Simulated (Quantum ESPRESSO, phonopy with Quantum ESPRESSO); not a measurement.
# Grüneisen parameters and expansion of AlAs (F-43m), part 6 of 8

Which modes of AlAs drive its thermal expansion?

What experiment has found for this phase:
- heat capacity C_P per formula unit 45.8 J/mol/K and bulk modulus 77 GPa near room temperature (given in “High-Throughput Prediction of Finite-Temperature Properties using the Quasi-Harmonic Approximation”, 2016, arXiv:1603.06924)

Quantum ESPRESSO 7.5; DFT LDA, scalar-relativistic, plane waves, GBRV ultrasoft pseudopotentials.

So far. Step 5 (Born charges and dielectric tensor): The Born charges sum to zero within 0.083 e; the rest is removed before use. Acoustic frequencies in this log differ from zero by the error of the sum rule, which ph.x does not impose. Step 7 (Forces on a displaced cell): At this level the gap is 1.29 eV on the k-mesh of the self-consistent run, which can miss the band edges.

## Step 8: Lattice dynamics at this volume, V/V0 1

This step: DFT LDA, scalar-relativistic, plane waves, GBRV ultrasoft pseudopotentials (phonopy with Quantum ESPRESSO 4.10.0 / 7.5).

Elapsed: 57 s, on 8 threads of Arm Neoverse V1, shared host; 7.3 min of CPU time.

This step gave:

| Item | Value |
| --- | --- |
| point group | -43m |
| highest frequency | 394.1 cm⁻¹ |
| Debye temperature from the second moment | 499 K |
| lowest frequency on the path | 0 cm⁻¹ |
| zero-point energy | 0.08861 eV/cell |
| Γ frequencies | 0, 0, 0, 360.3, 360.3, 360.3 cm⁻¹ (negative: imaginary) |

Phonopy, LO-TO term from ph.x's tensors. The phonon branches at the labelled points (cm⁻¹):

| point | branch 1 | branch 2 | branch 3 | branch 4 | branch 5 | branch 6 |
| --- | --- | --- | --- | --- | --- | --- |
| Γ | 0 | 0 | 0 | 360 | 360 | 394 |
| X | 94 | 94 | 213 | 332 | 332 | 390 |
| U | 88 | 139 | 203 | 336 | 338 | 376 |
| jump to K | 88 | 139 | 203 | 336 | 338 | 376 |
| Γ | 0 | 0 | 0 | 360 | 360 | 394 |
| L | 70 | 70 | 210 | 349 | 349 | 368 |
| W | 115 | 131 | 201 | 334 | 343 | 370 |
| X | 94 | 94 | 213 | 332 | 332 | 390 |

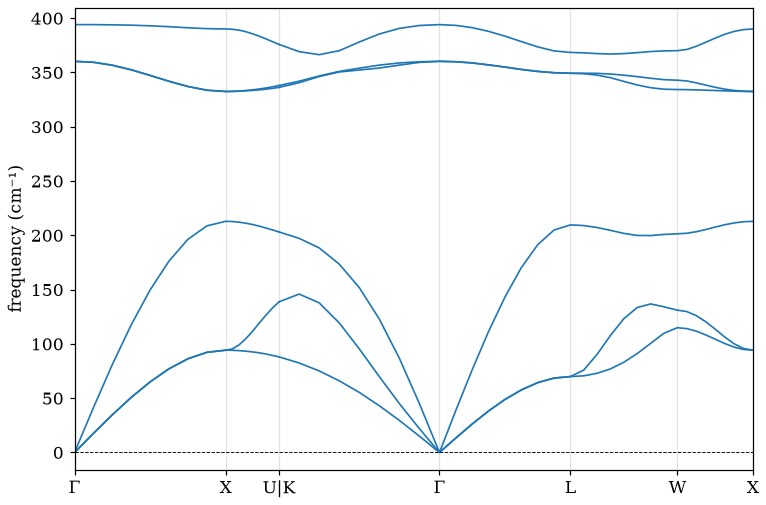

Phonon branches along the path.

Harmonic. Thermo, by row:

| T (K) | F_vib (meV/atom) | S (J/mol-atom/K) | C_V (J/mol-atom/K) |
| --- | --- | --- | --- |
| 0 | 44.3 | 0 | 0 |
| 50 | 43.8 | 3.102 | 5.666 |
| 100 | 40.69 | 8.921 | 11.6 |
| 150 | 34.59 | 14.54 | 16.14 |
| 200 | 25.72 | 19.61 | 19.03 |
| 250 | 14.37 | 24.06 | 20.8 |
| 300 | 0.87 | 27.96 | 21.91 |
| 350 | -14.53 | 31.4 | 22.64 |
| 400 | -31.6 | 34.45 | 23.14 |
| 450 | -50.18 | 37.2 | 23.5 |
| 500 | -70.12 | 39.69 | 23.76 |
| 550 | -91.28 | 41.97 | 23.95 |
| 600 | -113.6 | 44.06 | 24.11 |
| 650 | -136.9 | 45.99 | 24.23 |
| 700 | -161.2 | 47.79 | 24.32 |
| 750 | -186.4 | 49.47 | 24.4 |
| 800 | -212.5 | 51.05 | 24.46 |
| 850 | -239.3 | 52.53 | 24.52 |
| 900 | -266.9 | 53.93 | 24.56 |
| 950 | -295.2 | 55.26 | 24.6 |
| 1000 | -324.2 | 56.53 | 24.63 |

The modes has structure finer than the step of the table below, so its rows give means over 20 cm⁻¹, whole bins alone (the curve runs from -10 to 416 cm⁻¹). Peaks (cm⁻¹: height): Al 346.3: 0.0840, 370.4: 0.0449; As 86.4: 0.0255, 198.9: 0.0406, 349.0: 0.0231.

Phonopy on the run's constants, 17x17x17 mesh, Gaussian sigma 3.0 cm⁻¹. Table of modes by wavenumber; means over each step; values in 1/cm⁻¹/cell:

| wavenumber (cm⁻¹) | Al | As |
| --- | --- | --- |
| 0 | 1.9e-5 | 5.4e-5 |
| 20 | 3.4e-4 | 9.5e-4 |
| 40 | 0.00135 | 0.00382 |
| 60 | 0.00420 | 0.0121 |
| 80 | 0.00824 | 0.0239 |
| 100 | 0.00575 | 0.0174 |
| 120 | 0.00337 | 0.0125 |
| 140 | 0.00228 | 0.0101 |
| 160 | 6.9e-4 | 0.00405 |
| 180 | 9.5e-4 | 0.00897 |
| 200 | 9.1e-4 | 0.0267 |
| 220 | 1.4e-5 | 0.00119 |
| 240 | 0 | 0 |
| 260 | 0 | 0 |
| 280 | 0 | 0 |
| 300 | 0 | 0 |
| 320 | 7.5e-4 | 2.5e-4 |
| 340 | 0.0564 | 0.0152 |
| 360 | 0.0314 | 0.00812 |
| 380 | 0.0299 | 0.00386 |
| 400 | 0.00353 | 6.7e-4 |

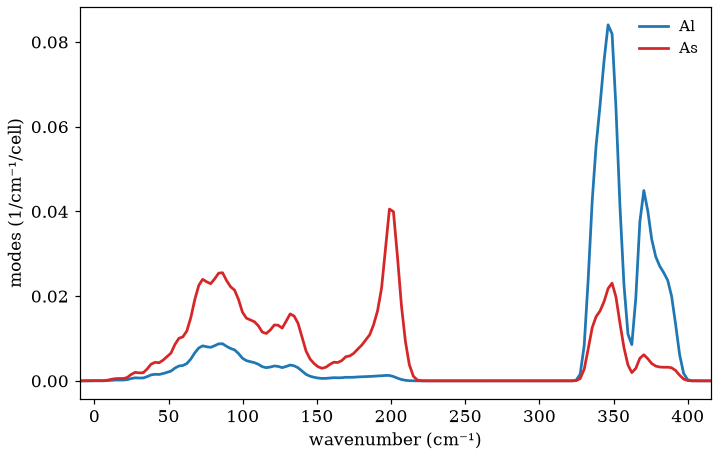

Modes against wavenumber.

No LO-TO term. Modes at Γ, with each element's share of the kinetic energy:

| mode | frequency (cm⁻¹) | symmetry | Al % | As % |
| --- | --- | --- | --- | --- |
| 1 | 0.0 | T2 | 26 | 74 |
| 2 | 0.0 | T2 | 26 | 74 |
| 3 | 0.0 | T2 | 26 | 74 |
| 4 | 360.3 | T2 | 74 | 26 |
| 5 | 360.3 | T2 | 74 | 26 |
| 6 | 360.3 | T2 | 74 | 26 |

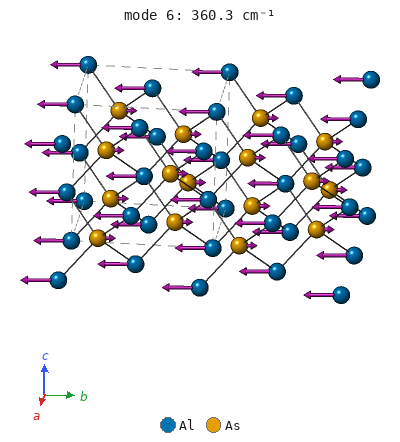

Displacement patterns of mode 6 at Γ; arrows are exaggerated. Bonds to atoms that aren't drawn are left out. 2×2×1 conventional cells are drawn. Some periodic images of atoms are drawn too.

No mode is imaginary beyond numerical noise along the path.

The time given is that of the 2 pw.x runs on displaced cells behind this step.

## Step 9: Self-consistent run, V/V0 1.015

A tight ground state at this cell gives the energy of this member; its pressure is the stress at this cutoff, which can carry an offset from the finite basis.

This step: DFT LDA, scalar-relativistic, plane waves, GBRV ultrasoft pseudopotentials (Quantum ESPRESSO 7.5).

System of this step: AlAs. Symmetry: F-43m, No. 216, cubic system. The conventional cell has a = 5.664 Å, b = 5.664 Å, c = 5.664 Å, α = 90.00°, β = 90.00°, γ = 90.00°. Nearest to Al lie 4 As at 2.45 Å. As has 4 Al at 2.45 Å nearest. Farther neighbours are not listed.

The input, scf.in:

```
&control
   calculation = 'scf'
   prefix = 'x'
   outdir = './tmp'
   pseudo_dir = './pseudo'
   tprnfor = .true.
   tstress = .true.
/
&system
   ibrav = 0
   nat = 2
   ntyp = 2
   ecutwfc = 40.0
   ecutrho = 240.0
   occupations = 'fixed'
   nbnd = 6
/
&electrons
   conv_thr = 1.0d-12
   mixing_beta = 0.7
   electron_maxstep = 100
/
ATOMIC_SPECIES
 Al     26.9815  Al.upf
 As     74.9216  As.upf
CELL_PARAMETERS angstrom
     0.000000000    2.831998093    2.831998093
     2.831998093    0.000000000    2.831998093
     2.831998093    2.831998093    0.000000000
ATOMIC_POSITIONS crystal
 Al     0.000000000   0.000000000   0.000000000
 As     0.250000000   0.250000000   0.250000000
K_POINTS automatic
 8 8 8 0 0 0
```

Launch:

```console
$ OMP_NUM_THREADS=1 mpirun -n 8 pw.x -nk 8 -in scf.in > scf.out
```

The log of the run:

```text
[banner, memory and clock lines left out]
Program PWSCF v.7.5

     Message from routine setup:
     using ibrav=0 with symmetry is DISCOURAGED, use correct ibrav instead

     G-vector sticks info

     bravais-lattice index     =            0
     lattice parameter (alat)  =       7.5684  a.u.
     unit-cell volume          =     306.5529 (a.u.)^3
     number of atoms/cell      =            2
     number of atomic types    =            2
     number of electrons       =         8.00
[...]
atom    2 type  2   force =     0.00000000    0.00000000    0.00000000

     Total force =     0.000000     Total SCF correction =     0.000000

     Computing stress (Cartesian axis) and pressure

          total   stress  (Ry/bohr**3)                   (kbar)     P=      -10.93
[...]
-0.00000000  -0.00007430  -0.00000000           -0.00      -10.93       -0.00
   0.00000000  -0.00000000  -0.00007430            0.00       -0.00      -10.93

     XML data file, charge density, pseudopotentials, collected wavefunctions
[key lines of the parts left out:]
!    total energy              =     -46.51813154 Ry
convergence has been achieved in  12 iterations
```

Wall time 2 s (8 MPI ranks); 15 s of CPU time.

At this level the gap is 1.34 eV on the k-mesh of the self-consistent run, which can miss the band edges.

## Step 10: Zone-centre response

In a polar crystal the Born charges and ε∞ give the long-range dipole term that a finite supercell misses. They are those of this k-mesh and were not tested on a denser one; where the gap is small they converge slowly, and the LO modes with them.

The input, ph.in:

```
phonons
&inputph
   prefix = 'x'
   outdir = './tmp'
   fildyn = 'x.dyn'
   tr2_ph = 1.0d-18
   epsil = .true.
/
0.000000000 0.000000000 0.000000000
```

scf.in is that of step 9.

Launch:

```console
$ OMP_NUM_THREADS=1 mpirun -n 8 ph.x -nk 8 -in ph.in > ph.out
```

The log of the run:

```text
[banner, memory and clock lines left out]
Program PHONON v.7.5

     ./tmp/x.save/

     IMPORTANT: XC functional enforced from input :
     Exchange-correlation= PZ
                           (   1   1   0   0   0   0   0)
     Any further DFT definition will be discarded
     Please, verify this is what you really want

     G-vector sticks info

     Reading collected, re-writing distributed wavefunctions in ./tmp/

     Number and degeneracy of irreps per q-point
       N         xq(1)         xq(2)         xq(3)   N irreps
[...]
freq (    1) =      -0.202504 [THz] =      -6.754790 [cm-1]
     freq (    2) =      -0.202504 [THz] =      -6.754790 [cm-1]
     freq (    3) =      -0.202504 [THz] =      -6.754790 [cm-1]
     freq (    4) =      10.606523 [THz] =     353.795539 [cm-1]
     freq (    5) =      10.606523 [THz] =     353.795539 [cm-1]
     freq (    6) =      10.606523 [THz] =     353.795539 [cm-1]
 **************************************************************************

     Mode symmetry, T_d (-43m)  point group:

     freq (   1-   3) =         -6.8  [cm-1]   --> T_2  G_15 P_4   I+R
     freq (   4-   6) =        353.8  [cm-1]   --> T_2  G_15 P_4   I+R
```

Wall time 18 s (8 MPI ranks).

The Born charges sum to zero within 0.085 e; the rest is removed before use. Acoustic frequencies in this log differ from zero by the error of the sum rule, which ph.x does not impose.

## Step 11: A displaced supercell

One atom (for the harmonic constants) or a pair of atoms (for the cubic ones) is moved by a few hundredths of an ångström; the forces on all atoms give a column of force constants. The threshold is tight because the forces are small.

System of this step: AlAs. The structure is monoclinic, space group Cm (No. 8). The conventional cell has a = 13.874 Å, b = 8.010 Å, c = 8.010 Å, α = 90.00°, β = 125.26°, γ = 90.00°. Nearest to Al lie 4 As at 2.44 to 2.47 Å. Nearest to Al lie 4 As at 2.45 Å. Nearest to Al lie 4 As at 2.45 Å. Farther neighbours are not listed.

The input, disp-00001.in:

```
&control
   calculation = 'scf'
   prefix = 'x'
   outdir = './tmp'
   pseudo_dir = './pseudo'
   tprnfor = .true.
   disk_io = 'none'
/
&system
   ibrav = 0
   nat = 16
   ntyp = 2
   ecutwfc = 40.0
   ecutrho = 240.0
   occupations = 'fixed'
   nbnd = 34
/
&electrons
   conv_thr = 1.0d-11
   mixing_beta = 0.7
   electron_maxstep = 100
/
ATOMIC_SPECIES
 Al     26.9815  Al.upf
 As     74.9216  As.upf
CELL_PARAMETERS angstrom
     0.000000000    5.663996186    5.663996186
     5.663996186    0.000000000    5.663996186
     5.663996186    5.663996186    0.000000000
ATOMIC_POSITIONS crystal
 Al     0.002496848   0.000000000   0.000000000
 Al     0.500000000   0.000000000   0.000000000
 Al     0.000000000   0.500000000   0.000000000
 Al     0.500000000   0.500000000   0.000000000
 Al     0.000000000   0.000000000   0.500000000
 Al     0.500000000   0.000000000   0.500000000
 Al     0.000000000   0.500000000   0.500000000
 Al     0.500000000   0.500000000   0.500000000
 As     0.125000000   0.125000000   0.125000000
 As     0.625000000   0.125000000   0.125000000
 As     0.125000000   0.625000000   0.125000000
 As     0.625000000   0.625000000   0.125000000
 As     0.125000000   0.125000000   0.625000000
 As     0.625000000   0.125000000   0.625000000
 As     0.125000000   0.625000000   0.625000000
 As     0.625000000   0.625000000   0.625000000
K_POINTS automatic
 3 3 3 0 0 0
```

Launch:

```console
$ OMP_NUM_THREADS=1 mpirun -n 4 pw.x -nk 4 -in disp-00001.in > disp-00001.out
```

The log of the run:

```text
[banner, memory and clock lines left out]
Program PWSCF v.7.5

     Message from routine setup:
     using ibrav=0 with symmetry is DISCOURAGED, use correct ibrav instead

     G-vector sticks info

     bravais-lattice index     =            0
     lattice parameter (alat)  =      15.1369  a.u.
     unit-cell volume          =    2452.4234 (a.u.)^3
     number of atoms/cell      =           16
     number of atomic types    =            2
     number of electrons       =        64.00
[...]
atom    1 type  1   force =    -0.00019647   -0.00551759   -0.00551759
     atom    2 type  1   force =     0.00000449    0.00075196    0.00075196
     atom    3 type  1   force =     0.00037089   -0.00055290    0.00038234
[...]
atom   15 type  2   force =    -0.00006118    0.00000839    0.00000839
     atom   16 type  2   force =     0.00005661    0.00000473    0.00000473

     Total force =     0.009573     Total SCF correction =     0.000000
     Message from routine punch:
     Nothing written, as per user request (disk_io='none')
[key lines of the parts left out:]
!    total energy              =    -372.13805538 Ry
convergence has been achieved in  20 iterations
```

Wall time 66 s (4 MPI ranks).

## Step 12: Lattice dynamics at this volume, V/V0 1.015

This step: DFT LDA, scalar-relativistic, plane waves, GBRV ultrasoft pseudopotentials (phonopy with Quantum ESPRESSO 4.10.0 / 7.5).

It took 66 s on 8 threads.

No mode is imaginary beyond numerical noise along the path. The highest zone-centre mode (no LO–TO term) moved by -1.7 % for a volume change of +1.5 %.

The time given is that of the 2 pw.x runs on displaced cells behind this step.

## Step 13: Self-consistent run, V/V0 0.985

A tight ground state at this cell gives the energy of this member; its pressure is the stress at this cutoff, which can carry an offset from the finite basis.

This step: DFT LDA, scalar-relativistic, plane waves, GBRV ultrasoft pseudopotentials (Quantum ESPRESSO 7.5).

System of this step: AlAs. The structure is cubic, space group F-43m (No. 216). The conventional cell has a = 5.608 Å, b = 5.608 Å, c = 5.608 Å, α = 90.00°, β = 90.00°, γ = 90.00°. Nearest to Al lie 4 As at 2.43 Å. Nearest to As lie 4 Al at 2.43 Å. Farther neighbours are not listed.

scf.in: that of step 10 with these lines changed.

```diff
@@ -26,5 +26,5 @@
 CELL_PARAMETERS angstrom
-     0.000000000    2.831998093    2.831998093
-     2.831998093    0.000000000    2.831998093
-     2.831998093    2.831998093    0.000000000
+     0.000000000    2.803817138    2.803817138
+     2.803817138    0.000000000    2.803817138
+     2.803817138    2.803817138    0.000000000
 ATOMIC_POSITIONS crystal
```

Launch:

```console
$ OMP_NUM_THREADS=1 mpirun -n 8 pw.x -nk 8 -in scf.in > scf.out
```

The log of the run:

```text
[banner, memory and clock lines left out]
Program PWSCF v.7.5

     Message from routine setup:
     using ibrav=0 with symmetry is DISCOURAGED, use correct ibrav instead

     G-vector sticks info

     bravais-lattice index     =            0
     lattice parameter (alat)  =       7.4931  a.u.
     unit-cell volume          =     297.4922 (a.u.)^3
     number of atoms/cell      =            2
     number of atomic types    =            2
     number of electrons       =         8.00
[...]
atom    2 type  2   force =    -0.00000000    0.00000000    0.00000000

     Total force =     0.000000     Total SCF correction =     0.000000

     Computing stress (Cartesian axis) and pressure

          total   stress  (Ry/bohr**3)                   (kbar)     P=       11.81
[...]
-0.00000000   0.00008026   0.00000000           -0.00       11.81        0.00
  -0.00000000   0.00000000   0.00008026           -0.00        0.00       11.81

     XML data file, charge density, pseudopotentials, collected wavefunctions
[key lines of the parts left out:]
!    total energy              =     -46.51810192 Ry
convergence has been achieved in  11 iterations
```

It took 1.9 s on 8 MPI ranks.

The run ends at a pressure of 1.18 GPa.

## Step 14: Born charges and dielectric tensor

In a polar crystal the Born charges and ε∞ give the long-range dipole term that a finite supercell misses. They are those of this k-mesh and were not tested on a denser one; where the gap is small they converge slowly, and the LO modes with them.

ph.in is that of step 10.

scf.in is that of step 13.

Launch:

```console
$ OMP_NUM_THREADS=1 mpirun -n 8 ph.x -nk 8 -in ph.in > ph.out
```

The log of the run:

```text
[banner, memory and clock lines left out]
Program PHONON v.7.5

     ./tmp/x.save/

     IMPORTANT: XC functional enforced from input :
     Exchange-correlation= PZ
                           (   1   1   0   0   0   0   0)
     Any further DFT definition will be discarded
     Please, verify this is what you really want

     G-vector sticks info

     Reading collected, re-writing distributed wavefunctions in ./tmp/

     Number and degeneracy of irreps per q-point
       N         xq(1)         xq(2)         xq(3)   N irreps
[...]
freq (    1) =      -0.217768 [THz] =      -7.263974 [cm-1]
     freq (    2) =      -0.217768 [THz] =      -7.263974 [cm-1]
     freq (    3) =      -0.217768 [THz] =      -7.263974 [cm-1]
     freq (    4) =      10.986163 [THz] =     366.458938 [cm-1]
     freq (    5) =      10.986163 [THz] =     366.458938 [cm-1]
     freq (    6) =      10.986163 [THz] =     366.458938 [cm-1]
 **************************************************************************

     Mode symmetry, T_d (-43m)  point group:

     freq (   1-   3) =         -7.3  [cm-1]   --> T_2  G_15 P_4   I+R
     freq (   4-   6) =        366.5  [cm-1]   --> T_2  G_15 P_4   I+R
```

The job ended after 17 s (8 MPI ranks).

ε∞:

```
9.96 0.00 0.00
0.00 9.96 0.00
0.00 0.00 9.96
```

The Born charges sum to zero within 0.082 e; the rest is removed before use. Acoustic frequencies in this log differ from zero by the error of the sum rule, which ph.x does not impose.

## Step 15: A displaced supercell

One atom (for the harmonic constants) or a pair of atoms (for the cubic ones) is moved by a few hundredths of an ångström; the forces on all atoms give a column of force constants. The threshold is tight because the forces are small.

System of this step: AlAs. It takes space group Cm (No. 8, monoclinic). The conventional cell has a = 13.736 Å, b = 7.930 Å, c = 7.930 Å, α = 90.00°, β = 125.26°, γ = 90.00°. Nearest to Al lie 4 As at 2.41 to 2.44 Å. Nearest to Al lie 4 As at 2.43 Å. Al has 4 As at 2.43 Å nearest. Nearest to Al lie 4 As at 2.43 Å. Farther neighbours are not listed.

disp-00001.in: that of step 11 with these lines changed.

```diff
@@ -26,7 +26,7 @@
 CELL_PARAMETERS angstrom
-     0.000000000    5.663996186    5.663996186
-     5.663996186    0.000000000    5.663996186
-     5.663996186    5.663996186    0.000000000
+     0.000000000    5.607634276    5.607634276
+     5.607634276    0.000000000    5.607634276
+     5.607634276    5.607634276    0.000000000
 ATOMIC_POSITIONS crystal
- Al     0.002496848   0.000000000   0.000000000
+ Al     0.002521943   0.000000000   0.000000000
  Al     0.500000000   0.000000000   0.000000000
```

Launch:

```console
$ OMP_NUM_THREADS=1 mpirun -n 4 pw.x -nk 4 -in disp-00001.in > disp-00001.out
```

The log of the run:

```text
[banner, memory and clock lines left out]
Program PWSCF v.7.5

     Message from routine setup:
     using ibrav=0 with symmetry is DISCOURAGED, use correct ibrav instead

     G-vector sticks info

     bravais-lattice index     =            0
     lattice parameter (alat)  =      14.9863  a.u.
     unit-cell volume          =    2379.9380 (a.u.)^3
     number of atoms/cell      =           16
     number of atomic types    =            2
     number of electrons       =        64.00
[...]
atom    1 type  1   force =    -0.00021564   -0.00593581   -0.00593581
     atom    2 type  1   force =     0.00000488    0.00077917    0.00077917
     atom    3 type  1   force =     0.00038337   -0.00055536    0.00039714
[...]
atom   15 type  2   force =    -0.00005944    0.00000678    0.00000678
     atom   16 type  2   force =     0.00005718    0.00000549    0.00000549

     Total force =     0.010362     Total SCF correction =     0.000005
     Message from routine punch:
     Nothing written, as per user request (disk_io='none')
[key lines of the parts left out:]
!    total energy              =    -372.13773363 Ry
convergence has been achieved in  15 iterations
```

It took 54 s on 4 MPI ranks; 3.6 min of CPU time.

## Step 16: Lattice dynamics at this volume, V/V0 0.985

This step: DFT LDA, scalar-relativistic, plane waves, GBRV ultrasoft pseudopotentials (phonopy with Quantum ESPRESSO 4.10.0 / 7.5).

It took 54 s on 8 threads; 7.2 min of CPU time.

No mode is imaginary beyond numerical noise along the path. The highest zone-centre mode (no LO–TO term) moved by +1.8 % for a volume change of -1.5 %.

The time given is that of the 2 pw.x runs on displaced cells behind this step.

(Part 6 of 8 ends here.)

[Logs are printed without paths, hosts, clocks, repeated set-up lines and the standing remarks that a program may print on its own settings, such as how far it seeks lower states.]

[Hosts, paths, dates, database ids (printed as entryN), source tags and the programs' standing remarks are cut or masked in the printed files.]

[A step with changed settings may run another functional than the one named; its input shows which.]

[Of the runs on displaced cells, only some may be shown.]
